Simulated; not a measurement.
# NbSn2Sb3: what a guessed cell relaxes into, part 2 of 3

Aim: relax a trial structure of NbSn2Sb3 and see where it ends.

DFT PBE, scalar-relativistic, plane waves, PAW. The steps go on from the part before.

## (3) Rough relaxation on the coarse mesh

File input.yaml:

```yaml
crystal:
  lattice:
    - [6.59819393, 0.0, 0.0]
    - [-3.29909697, 5.71420356, 0.0]
    - [0.0, 0.0, 4.1181282]
  atoms:
    - { symbol: Nb, position: [0.0, 0.0, 0.0] }
    - { symbol: Sn, position: [0.66666667, 0.33333333, 0.0] }
    - { symbol: Sn, position: [0.33333333, 0.66666667, 0.0] }
    - { symbol: Sb, position: [0.5, 0.5, 0.5] }
    - { symbol: Sb, position: [0.5, 0.0, 0.5] }
    - { symbol: Sb, position: [0.0, 0.5, 0.5] }
basis:
  ecutwfc: 420
kpoints:
  mp_grid: { grid: [3, 3, 4] }
hamiltonian:
  xc: pbe
scf:
  occupations: { method: gaussian, width: 0.1 }
  lower_state_search: "off"
output:
  forces: true
  stress: true
  eigenvalues: true
relax:
  adjacent_minimum: "off"
  f_tol: 0.04
  max_steps: 70
  cell: { stress_tol: 0.4 }
```

The run is started by

```
$ dft run input.yaml --threads 1 --pin off --max-ram 2048MiB --backend cpu --events-out ev --progress --plain --runs-dir out
```

Log:

```text
Warning: RAYON_NUM_THREADS=1 ignored (pool sized by the plan → 1); use --threads N
Engine: dft, x86_64-unknown-linux-gnu
Pseudopotentials: kind: paw
Pseudopotential: Nb, paw, valence charge 13, recommended cutoff 420 eV (normal), Nb.paw
Pseudopotential: Sn, paw, valence charge 14, recommended cutoff 420 eV (normal), Sn.paw
Pseudopotential: Sb, paw, valence charge 15, recommended cutoff 420 eV (normal), Sb.paw
Functional definition: PBE
  parameter kappa = 0.804
  parameter beta = 0.06672455060314922
  exchange = pbe_x(kappa = kappa, mu = beta*pi^2/3)
  correlation = pbe_c(beta = beta)
Crystal: 6 atoms, lattice volume = 155.268 Å³
Basis set: ecut = 420 eV, 3013 PW (Γ), exchange–correlation on 90×90×60 points (8 copies of the dense FFT grid, shifted against one another)
Bands: 52, of which v1, the nominal top of the filled ones, is band 43 counted from 1 (42 counted from 0)
Symmetry: 24 space group operations
Space group: P6/mmm (ITA 191), of the structure as read, at distance tolerance 5.4e-5 Å
k-points: 9 of 36
Non-local potential: Nb, projectors of the file, l = 0: 3, l = 1: 2, l = 2: 2, l = 3: 1
Non-local potential: Sn, projectors of the file, l = 0: 2, l = 1: 2, l = 2: 2, l = 3: 2
Non-local potential: Sb, projectors of the file, l = 0: 2, l = 1: 2, l = 2: 2, l = 3: 2
PAW form: soft (Blöchl's): semilocal exchange-correlation on the pseudo side does not see the compensation charge
PAW one-centre angular grid: Nb, 590 points (default); XC on 64 Gauss nodes
PAW one-centre angular grid: Sn, 590 points (default); XC on 64 Gauss nodes
PAW one-centre angular grid: Sb, 590 points (default); XC on 64 Gauss nodes
Initial density: superposition of atomic densities (neutral atoms: chi_scale 0, normalization atom), corrected by the library's trained network
Initial wavefunctions: pseudopotential atomic-orbital guess
Functional: x = pbe(κ = 0.804, μ = 0.2195149727645171), c = pbe(β = 0.06672455060314922)
SCF iter   1: F=—  HF=-36046.417687 eV  |F-HF|=—  |Δ(HF+E_count)|=         —  Δρ=7.41e-3  dr2=2.77e-1  ethr=1.77e-3  ⟨swp⟩=9.3  Hψ=1972  notcnv=0
preconditioner: auto → Kerker (q_TF=auto, 2.472 Å⁻¹)  [metal: Δε(μ)=0.023 eV  Ē_g=6.496 eV  σ=0.100 eV  W_gap=0.13  n_scr=44 (ndim 8)  ℏωp=15.8 eV  f_vac=0.000  D(μ)=6.15/eV (n_scr^D=44)]
SCF iter   2: F=—  HF=-36046.402672 eV  |F-HF|=—  |Δ(HF+E_count)|=   1.50e-2  Δρ=3.98e-3  dr2=7.96e-2  ethr=3.22e-4  ⟨swp⟩=1.0  Hψ=540  notcnv=0
SCF iter   3: F=—  HF=-36046.397899 eV  |F-HF|=—  |Δ(HF+E_count)|=   4.77e-3  Δρ=7.40e-4  dr2=1.33e-3  ethr=9.25e-5  ⟨swp⟩=1.3  Hψ=458  notcnv=0
SCF iter   4: F=—  HF=-36046.397886 eV  |F-HF|=—  |Δ(HF+E_count)|=   1.29e-5  Δρ=3.93e-4  dr2=2.61e-4  ethr=1.55e-6  ⟨swp⟩=1.9  Hψ=480  notcnv=0
SCF iter   5: F=—  HF=-36046.397909 eV  |F-HF|=—  |Δ(HF+E_count)|=   2.39e-5  Δρ=9.88e-5  dr2=3.02e-5  ethr=3.03e-7  ⟨swp⟩=1.9  Hψ=499  notcnv=0
SCF iter   6: F=—  HF=-36046.397913 eV  |F-HF|=—  |Δ(HF+E_count)|=   3.75e-6  Δρ=3.02e-5  dr2=2.32e-6  ethr=3.52e-8  ⟨swp⟩=2.0  Hψ=770  notcnv=0
SCF iter   7: F=—  HF=-36046.397913 eV  |F-HF|=—  |Δ(HF+E_count)|=   1.71e-7  Δρ=9.79e-6  dr2=4.28e-7  ethr=2.70e-9  ⟨swp⟩=2.1  Hψ=812  notcnv=0
SCF iter   8: F=-36046.397913 eV  HF=-36046.397913 eV  |F-HF|=1.96e-8  |Δ(HF+E_count)|=   4.95e-8  Δρ=3.32e-6  dr2=3.47e-8  ethr=1.16e-10  ⟨swp⟩=10.1  Hψ=1777  notcnv=0
SCF 1 converged in 8 iterations: F = -36046.397913 eV  dr2 = 3.47e-8
relax step   1: F+E_penalty+E_count = -36046.39791297 eV  Δ(F+E_penalty+E_count) = +0.000e0 eV  max|allowed force component| = 4.626e-18 eV/Å  Δτ_max = 0.0000 Å  P = +12.333 GPa  Ω = 155.268 Å³  (8 SCF iters, dr2 threshold 1.00e-7 eV, accepted)
Crystal: 6 atoms, lattice volume = 168.893 Å³
Basis set: ecut = 420 eV, 3327 PW (Γ), exchange–correlation on 90×90×60 points (8 copies of the dense FFT grid, shifted against one another)
Initial density: handed on by an earlier stage of this run
Initial wavefunctions: those handed on with the density
iter 1 solved again at ethr=2.87e-5 eV; its pass at ethr=3.10e-3 eV (dr2=2.47e-2 eV) is discarded
SCF iter   1: F=—  HF=-36047.259669 eV  |F-HF|=—  |Δ(HF+E_count)|=         —  Δρ=3.02e-3  dr2=2.46e-2  ethr=2.87e-5  ⟨swp⟩=1.1  Hψ=2607  notcnv=0
preconditioner: auto → Kerker (q_TF=auto, 2.438 Å⁻¹)  [metal: Δε(μ)=0.017 eV  Ē_g=6.031 eV  σ=0.100 eV  W_gap=0.10  n_scr=44 (ndim 8)  ℏωp=15.1 eV  f_vac=0.000  D(μ)=7.33/eV (n_scr^D=56)]
SCF iter   2: F=—  HF=-36047.257653 eV  |F-HF|=—  |Δ(HF+E_count)|=   2.02e-3  Δρ=1.89e-3  dr2=9.68e-3  ethr=2.86e-5  ⟨swp⟩=1.0  Hψ=468  notcnv=0
SCF iter   3: F=—  HF=-36047.256481 eV  |F-HF|=—  |Δ(HF+E_count)|=   1.17e-3  Δρ=6.21e-4  dr2=1.25e-3  ethr=1.13e-5  ⟨swp⟩=1.9  Hψ=497  notcnv=0
SCF iter   4: F=—  HF=-36047.256306 eV  |F-HF|=—  |Δ(HF+E_count)|=   1.75e-4  Δρ=2.40e-4  dr2=1.32e-4  ethr=1.45e-6  ⟨swp⟩=2.0  Hψ=504  notcnv=0
SCF iter   5: F=—  HF=-36047.256311 eV  |F-HF|=—  |Δ(HF+E_count)|=   5.16e-6  Δρ=5.30e-5  dr2=5.30e-6  ethr=1.54e-7  ⟨swp⟩=2.0  Hψ=825  notcnv=0
SCF iter   6: F=-36047.256311 eV  HF=-36047.256312 eV  |F-HF|=2.43e-7  |Δ(HF+E_count)|=   4.21e-7  Δρ=1.33e-5  dr2=5.15e-7  ethr=6.98e-10  ⟨swp⟩=5.0  Hψ=2175  notcnv=0
SCF 2 converged in 6 iterations: F = -36047.256311 eV  dr2 = 5.15e-7
relax step   2: F+E_penalty+E_count = -36047.25631136 eV  Δ(F+E_penalty+E_count) = -8.584e-1 eV  max|allowed force component| = 9.445e-18 eV/Å  Δτ_max = 0.0000 Å  P = +4.457 GPa  Ω = 168.893 Å³  energy of the carried Pulay correction = -4.200e-3 eV  (6 SCF iters, dr2 threshold 6.00e-7 eV, accepted)
Crystal: 6 atoms, lattice volume = 175.459 Å³
Basis set: ecut = 420 eV, 3495 PW (Γ), exchange–correlation on 90×90×60 points (8 copies of the dense FFT grid, shifted against one another)
iter 1 solved again at ethr=1.16e-4 eV; its pass at ethr=3.10e-3 eV (dr2=1.00e-1 eV) is discarded
SCF iter   1: F=—  HF=-36047.532984 eV  |F-HF|=—  |Δ(HF+E_count)|=         —  Δρ=4.30e-3  dr2=1.02e-1  ethr=1.16e-4  ⟨swp⟩=1.9  Hψ=2523  notcnv=0
preconditioner: auto → Kerker (q_TF=auto, 2.423 Å⁻¹)  [metal: Δε(μ)=0.021 eV  Ē_g=5.834 eV  σ=0.100 eV  W_gap=0.12  n_scr=44 (ndim 8)  ℏωp=14.8 eV  f_vac=0.000  D(μ)=8.63/eV (n_scr^D=82)]
SCF iter   2: F=—  HF=-36047.527629 eV  |F-HF|=—  |Δ(HF+E_count)|=   5.35e-3  Δρ=2.44e-3  dr2=3.09e-2  ethr=1.16e-4  ⟨swp⟩=1.0  Hψ=468  notcnv=0
SCF iter   3: F=—  HF=-36047.524986 eV  |F-HF|=—  |Δ(HF+E_count)|=   2.64e-3  Δρ=5.24e-4  dr2=1.22e-3  ethr=3.59e-5  ⟨swp⟩=1.2  Hψ=470  notcnv=0
SCF iter   4: F=—  HF=-36047.524920 eV  |F-HF|=—  |Δ(HF+E_count)|=   6.62e-5  Δρ=3.82e-4  dr2=2.51e-4  ethr=1.42e-6  ⟨swp⟩=2.0  Hψ=502  notcnv=0
SCF iter   5: F=—  HF=-36047.524916 eV  |F-HF|=—  |Δ(HF+E_count)|=   4.00e-6  Δρ=8.56e-5  dr2=2.32e-5  ethr=2.92e-7  ⟨swp⟩=2.1  Hψ=696  notcnv=0
SCF iter   6: F=—  HF=-36047.524920 eV  |F-HF|=—  |Δ(HF+E_count)|=   4.49e-6  Δρ=1.92e-5  dr2=8.70e-7  ethr=2.69e-8  ⟨swp⟩=2.0  Hψ=554  notcnv=0
SCF iter   7: F=-36047.524920 eV  HF=-36047.524920 eV  |F-HF|=8.83e-8  |Δ(HF+E_count)|=   1.12e-7  Δρ=8.83e-6  dr2=1.64e-7  ethr=6.98e-10  ⟨swp⟩=6.9  Hψ=1821  notcnv=0
SCF 3 converged in 7 iterations: F = -36047.524920 eV  dr2 = 1.64e-7
relax step   3: F+E_penalty+E_count = -36047.52492013 eV  Δ(F+E_penalty+E_count) = -2.686e-1 eV  max|allowed force component| = 1.099e-17 eV/Å  Δτ_max = 0.0000 Å  P = +1.362 GPa  Ω = 175.459 Å³  energy of the carried Pulay correction = -6.248e-3 eV  (7 SCF iters, dr2 threshold 6.00e-7 eV, accepted)
[... from here on, the SCF cycles and remarks between the steps are left out ...]
relax step   4: F+E_penalty+E_count = -36047.66008227 eV  Δ(F+E_penalty+E_count) = -1.352e-1 eV  max|allowed force component| = 5.204e-18 eV/Å  Δτ_max = 0.0000 Å  P = +0.263 GPa  Ω = 177.269 Å³  energy of the carried Pulay correction = -6.961e-3 eV  (7 SCF iters, dr2 threshold 6.00e-7 eV, accepted)
relax step   5: F+E_penalty+E_count = -36047.86054706 eV  Δ(F+E_penalty+E_count) = -2.005e-1 eV  max|allowed force component| = 2.467e-17 eV/Å  Δτ_max = 0.0000 Å  P = -0.115 GPa  Ω = 175.626 Å³  energy of the carried Pulay correction = -6.769e-3 eV  (7 SCF iters, dr2 threshold 6.00e-7 eV, accepted)
relax step   6: F+E_penalty+E_count = -36048.17374745 eV  Δ(F+E_penalty+E_count) = -3.132e-1 eV  max|allowed force component| = 8.172e-17 eV/Å  Δτ_max = 0.0000 Å  P = -0.533 GPa  Ω = 172.685 Å³  energy of the carried Pulay correction = -6.253e-3 eV  (8 SCF iters, dr2 threshold 6.00e-7 eV, accepted)
relax step   7: F+E_penalty+E_count = -36048.57282887 eV  Δ(F+E_penalty+E_count) = -3.991e-1 eV  max|allowed force component| = 4.163e-17 eV/Å  Δτ_max = 0.0000 Å  P = -1.020 GPa  Ω = 167.696 Å³  energy of the carried Pulay correction = -5.148e-3 eV  (8 SCF iters, dr2 threshold 6.00e-7 eV, accepted)
relax step   8: F+E_penalty+E_count = -36048.72188029 eV  Δ(F+E_penalty+E_count) = -1.491e-1 eV  max|allowed force component| = 1.018e-16 eV/Å  Δτ_max = 0.0000 Å  P = +0.719 GPa  Ω = 157.793 Å³  energy of the carried Pulay correction = -2.558e-3 eV  (7 SCF iters, dr2 threshold 6.00e-7 eV, accepted)
relax step   9: F+E_penalty+E_count = -36048.75064591 eV  Δ(F+E_penalty+E_count) = -2.877e-2 eV  max|allowed force component| = 3.547e-17 eV/Å  Δτ_max = 0.0000 Å  P = -0.293 GPa  Ω = 161.677 Å³  energy of the carried Pulay correction = -3.609e-3 eV  (7 SCF iters, dr2 threshold 6.00e-7 eV, accepted)
relax step  10: F+E_penalty+E_count = -36048.75438614 eV  Δ(F+E_penalty+E_count) = -3.740e-3 eV  max|allowed force component| = 4.626e-17 eV/Å  Δτ_max = 0.0000 Å  P = +0.143 GPa  Ω = 160.350 Å³  energy of the carried Pulay correction = -3.236e-3 eV  (6 SCF iters, dr2 threshold 6.00e-7 eV, accepted)
relax step  11: F+E_penalty+E_count = -36049.14692778 eV  Δ(F+E_penalty+E_count) = -3.925e-1 eV  max|allowed force component| = 7.864e-17 eV/Å  Δτ_max = 0.0000 Å  P = +3.274 GPa  Ω = 160.350 Å³  stress off target by 8.89e0 GPa  SCF on the basis re-selected at this cell (its energy is not comparable with the rows above)  (8 SCF iters)
relax step  12: F+E_penalty+E_count = -36049.39365802 eV  Δ(F+E_penalty+E_count) = -2.467e-1 eV  max|allowed force component| = 5.551e-17 eV/Å  Δτ_max = 0.0000 Å  P = +2.070 GPa  Ω = 163.698 Å³  energy of the carried Pulay correction = -8.538e-4 eV  (6 SCF iters, dr2 threshold 6.00e-7 eV, accepted)
relax step  13: F+E_penalty+E_count = -36049.51818691 eV  Δ(F+E_penalty+E_count) = -1.245e-1 eV  max|allowed force component| = 1.542e-17 eV/Å  Δτ_max = 0.0000 Å  P = +0.737 GPa  Ω = 168.537 Å³  energy of the carried Pulay correction = -2.122e-3 eV  (7 SCF iters, dr2 threshold 6.00e-7 eV, accepted)
relax step  14: F+E_penalty+E_count = -36049.55543640 eV  Δ(F+E_penalty+E_count) = -3.725e-2 eV  max|allowed force component| = 1.357e-16 eV/Å  Δτ_max = 0.0000 Å  P = +0.373 GPa  Ω = 171.254 Å³  energy of the carried Pulay correction = -2.877e-3 eV  (7 SCF iters, dr2 threshold 6.00e-7 eV, accepted)
relax step  15: F+E_penalty+E_count = -36049.56244837 eV  Δ(F+E_penalty+E_count) = -7.012e-3 eV  max|allowed force component| = 6.476e-17 eV/Å  Δτ_max = 0.0000 Å  P = +0.013 GPa  Ω = 173.661 Å³  energy of the carried Pulay correction = -3.562e-3 eV  (6 SCF iters, dr2 threshold 6.00e-7 eV, accepted)
Basis set: ecut = 420 eV, 3417 PW (Γ), exchange–correlation on 80×80×90 points (8 copies of the dense FFT grid, shifted against one another)
iter 1 solved again at ethr=4.47e-7 eV; its pass at ethr=3.10e-3 eV (dr2=3.84e-4 eV) is discarded
SCF iter   1: F=—  HF=-36049.568528 eV  |F-HF|=—  |Δ(HF+E_count)|=         —  Δρ=1.19e-4  dr2=4.90e-6  ethr=4.47e-7  ⟨swp⟩=3.0  Hψ=2861  notcnv=0
preconditioner: auto → Resta (q_TF=auto, 2.427 Å⁻¹)  ε∞=6.9  [insulator: Δε(μ)=0.119 eV  Ē_g=6.126 eV  σ=0.100 eV  W_gap=0.56  n_scr=52 (ndim 8)  ℏωp=14.9 eV  f_vac=0.008  D(μ)=9.13/eV (n_scr^D=82)  ε∞_Penn≈6.9]
SCF iter   2: F=—  HF=-36049.568566 eV  |F-HF|=—  |Δ(HF+E_count)|=   3.79e-5  Δρ=6.45e-5  dr2=1.56e-6  ethr=5.70e-9  ⟨swp⟩=2.6  Hψ=778  notcnv=0
SCF iter   3: F=—  HF=-36049.568575 eV  |F-HF|=—  |Δ(HF+E_count)|=   9.29e-6  Δρ=8.28e-6  dr2=1.41e-7  ethr=1.82e-9  ⟨swp⟩=2.0  Hψ=847  notcnv=0
SCF iter   4: F=—  HF=-36049.568575 eV  |F-HF|=—  |Δ(HF+E_count)|=   2.52e-9  Δρ=2.45e-6  dr2=1.84e-8  ethr=1.65e-10  ⟨swp⟩=1.2  Hψ=470  notcnv=0
iter 5 did not close the SCF: its close was put off for the readings that it lacked (scf_convergence_deferred on its scf_iter line)
SCF iter   5: F=-36049.568575 eV  HF=-36049.568575 eV  |F-HF|=0.00e0  |Δ(HF+E_count)|=   3.39e-9  Δρ=6.75e-7  dr2=1.92e-9  ethr=2.14e-11  ⟨swp⟩=2.0  Hψ=575  notcnv=0
SCF iter   6: F=-36049.568575 eV  HF=-36049.568575 eV  |F-HF|=4.37e-11  |Δ(HF+E_count)|=  4.22e-10  Δρ=2.73e-7  dr2=2.49e-10  ethr=2.23e-12  ⟨swp⟩=2.6  Hψ=1500  notcnv=0
SCF 16 converged in 6 iterations: F = -36049.568575 eV  dr2 = 2.49e-10
relax step  16: F+E_penalty+E_count = -36049.56857497 eV  Δ(F+E_penalty+E_count) = -6.127e-3 eV  max|allowed force component| = 8.943e-17 eV/Å  Δτ_max = 0.0000 Å  P = +0.052 GPa  Ω = 173.661 Å³  stress off target by 1.80e-1 GPa  SCF on the basis re-selected at this cell (its energy is not comparable with the rows above)  (6 SCF iters)
basis re-selected at this cell: Δ(F+E_penalty+E_count) = -6.127e-3 eV, ΔP = +0.039 GPa vs the last step (what re-selecting the basis moved, of the pressure what is left beyond the Pulay correction that the steps carried, after the strain that the cell walked since its last selection, with what the two solves' SCF thresholds leave and, on support functions, any second-order correction that the steps lacked; it is no measure of the basis error at this ecutwfc). The dense FFT grid was sized anew with the basis: this SCF ran on 40×40×45 points, the steps before it on 40×40×40, so part of this shift can come from that change (see relax.cell in the input reference). This SCF's stress stands 1.80e-1 GPa from its target on what of the cell is left free (relax.cell.stress_tol is 4.00e-1 GPa) and its largest allowed force component is 8.94e-17 eV/Å (relax.f_tol is 4.00e-2 eV/Å): within both
SCF converged after 6 iterations
Free energy (F): -36049.568575 eV
Harris-Foulkes:  -36049.568575 eV  (|F-HF|=4.37e-11)
Internal energy: -36049.522929 eV  (E = F + TS)
E sigma→0 (E₀):  -36049.545752 eV
Entropy (-TS):   -0.045646 eV (-7.608 meV/atom)
Fermi energy:    10.460699 eV
--- Per-component energies (eV) ---
  E_band       = -841.490810
  E_kinetic    = 1380.417265
  E_local      = -7748.220864  (includes V_loc(G=0)·N_el)
  E_nonlocal   = 1144.522346
  E_hartree    = 3683.359449
  E_xc         = -1351.905562
  E_vxc        = -688.082235  (∫ρ·V_xc dr)
  E_paw        = -25069.968411  (= ΣΔE_a)
  E_vpaw       = -2296.846126  (= ΣTr[D̂ρ^β])
  E_aug_tail   = 0.000003  (compensation charges beyond the density's cutoff)
  E_ewald      = -8087.727156
  E_smearing   = -0.045646  (= −TS)
  E_closure    = -0.000000  (closes the sum)
  Σ components = -36049.568575   (vs F -36049.568575, Δ=0.00e0)
--- Forces (eV/Å), atoms counted from 1 ---
  atom   1  Nb     0.00000000     0.00000000     0.00000000
  atom   2  Sn    -0.00000000    -0.00000000     0.00000000
  atom   3  Sn     0.00000000     0.00000000     0.00000000
  atom   4  Sb    -0.00000000    -0.00000000     0.00000000
  atom   5  Sb     0.00000000     0.00000000     0.00000000
  atom   6  Sb     0.00000000     0.00000000     0.00000000
  max |Σ_I F_I| component: 2.78e-17 eV/Å
--- Stress (GPa, compression-positive) ---
        0.167929       0.000000       0.000000
        0.000000       0.167929       0.000000
        0.000000       0.000000      -0.179847
  P = ⅓ Tr σ = 0.0520 GPa (0.520 kbar)
--- Band table (eV; the first three rows and the last of 9) ---
  k-point 0: bands = ["-45.1856", "-21.4074", "-21.1148", "-21.1148", "-19.2297", "-19.1682", "-19.1682", "-19.0618", "-18.9675", "-18.9675", "-18.9656", "-18.9109", "-18.9109", "-18.8933", "-18.8933", "-18.8776", "-18.8488", "-18.8488", "-18.7815", "-11.0507", "-10.9951", "-10.9951", "-10.9810", "-10.9562", "-10.9562", "-10.9317", "-10.9317", "-10.8783", "-10.8783", "-2.3394", "2.4176", "2.8824", "2.8824", "3.3326", "5.0782", "6.4880", "6.6432", "6.6432", "8.2030", "8.2030", "10.0049", "10.2114", "10.2114", "10.2476", "10.2476", "10.5979", "11.6027", "11.6027", "11.9778", "12.8727", "12.8727", "14.8102"]
  k-point 1: bands = ["-45.1856", "-21.4075", "-21.1148", "-21.1148", "-19.2297", "-19.1682", "-19.1682", "-19.0619", "-18.9675", "-18.9675", "-18.9656", "-18.9109", "-18.9109", "-18.8933", "-18.8933", "-18.8776", "-18.8489", "-18.8489", "-18.7815", "-11.0501", "-10.9951", "-10.9951", "-10.9801", "-10.9565", "-10.9565", "-10.9317", "-10.9317", "-10.8783", "-10.8783", "-2.2635", "1.7484", "2.9427", "2.9427", "3.4784", "5.9443", "6.3919", "6.6582", "6.6582", "7.5960", "7.5960", "10.2068", "10.3645", "10.3645", "10.9508", "10.9508", "11.2851", "11.2851", "11.6444", "11.9317", "12.7272", "13.2367", "13.2367"]
  k-point 2: bands = ["-45.1856", "-21.4075", "-21.1148", "-21.1148", "-19.2297", "-19.1682", "-19.1682", "-19.0621", "-18.9674", "-18.9674", "-18.9655", "-18.9109", "-18.9109", "-18.8933", "-18.8933", "-18.8776", "-18.8489", "-18.8489", "-18.7815", "-11.0495", "-10.9950", "-10.9950", "-10.9793", "-10.9567", "-10.9567", "-10.9317", "-10.9317", "-10.8783", "-10.8783", "-2.1788", "1.2768", "3.0075", "3.0075", "3.6726", "5.4457", "6.6734", "6.6734", "7.1758", "7.1758", "8.2432", "9.9036", "10.7007", "10.7007", "10.7704", "10.7704", "10.9774", "11.4025", "11.4025", "12.0274", "12.4767", "13.0621", "13.9970"]
  k-point 8: bands = ["-45.1856", "-21.4075", "-21.1149", "-21.1149", "-19.1140", "-19.0923", "-19.0923", "-18.9999", "-18.9999", "-18.9612", "-18.9612", "-18.9313", "-18.9298", "-18.9179", "-18.9021", "-18.9021", "-18.9008", "-18.9008", "-18.8960", "-11.0249", "-11.0249", "-10.9997", "-10.9761", "-10.9761", "-10.9746", "-10.9520", "-10.8946", "-10.8946", "-10.8360", "-0.7442", "-0.7442", "2.1108", "2.7358", "2.7358", "6.2353", "7.6806", "7.6806", "8.6888", "9.2782", "9.2782", "10.0348", "10.0348", "10.1446", "10.3017", "10.3017", "11.7193", "12.0399", "12.0399", "12.2671", "12.2671", "12.8375", "12.8375"]
--- Relaxed structure (14 steps of the walk, 14 accepted, 2 SCFs on fresh bases) ---
  F+E_penalty+E_count = -36049.56857497 eV   max|allowed force component| = 8.943e-17 eV/Å   (the final SCF, on the basis selected at the relaxed cell)
  cell:  # Å, volume = 173.6608 Å³
    - [5.744314310398891, 2.513173793143084e-9, 0.0]
    - [-2.8721571573759177, 4.974722118871342, 0.0]
    - [0.0, 0.0, 6.077076660485709]
  atoms:
    - { symbol: Nb, position: [5.691307667323223e-36, -5.234107519807319e-35, 0.0] }
    - { symbol: Sn, position: [0.6666666666666667, 0.33333333333333337, 0.0] }
    - { symbol: Sn, position: [0.3333333333333334, 0.6666666666666667, 0.0] }
    - { symbol: Sb, position: [0.5000000000000001, 0.5, 0.5] }
    - { symbol: Sb, position: [0.5, 0.0, 0.5] }
    - { symbol: Sb, position: [-5.551115123125783e-17, 0.5, 0.5] }
```

Run time: 55 s. Hardware: 1 thread of Intel Xeon Platinum 8488C (Sapphire Rapids), shared host; peak memory 0.54 GiB.

The steps of the relaxation:

```csv
step,E - E(step 1) (eV/cell),largest force component (eV/Å),pressure (GPa),volume (Å³)
1,0.0000,0.0000,12.33,155.27
2,-0.8584,0.0000,4.46,168.89
3,-1.1270,0.0000,1.36,175.46
4,-1.2622,0.0000,0.26,177.27
5,-1.4626,0.0000,-0.11,175.63
6,-1.7758,0.0000,-0.53,172.69
7,-2.1749,0.0000,-1.02,167.70
8,-2.3240,0.0000,0.72,157.79
9,-2.3527,0.0000,-0.29,161.68
10,-2.3565,0.0000,0.14,160.35
11,-2.7490,0.0000,3.27,160.35
12,-2.9957,0.0000,2.07,163.70
13,-3.1203,0.0000,0.74,168.54
14,-3.1575,0.0000,0.37,171.25
15,-3.1645,0.0000,0.01,173.66
16,-3.1707,0.0000,0.05,173.66
```

Step 1 is the start. Steps 11, 16 each repeat the geometry before them on a plane-wave basis chosen anew, so the energy can jump there without any move.

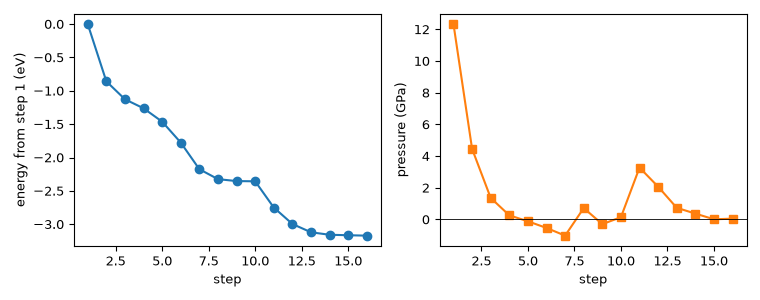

Energy and pressure along the relaxation.

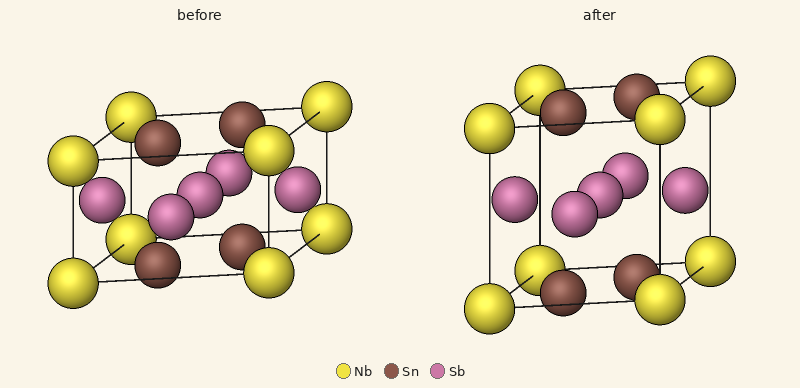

The structure before (left) and after (right) the relaxation, drawn at the same scale.

|  | before | after | change |
| --- | --- | --- | --- |
| a (Å) | 6.598 | 5.744 | -12.9 % |
| b (Å) | 6.598 | 5.744 | -12.9 % |
| c (Å) | 4.118 | 6.077 | +47.6 % |
| volume (Å³/atom) | 25.88 | 28.94 | +11.8 % |
| shortest distance (Å) | 2.805 | 2.872 | +2.4 % |
| space group (0.01 Å) | P6/mmm | P6/mmm | same |

The run keeps the 24 symmetry operations of the start, so it could not have lowered the symmetry.

(Continued in part 3 of 3.)
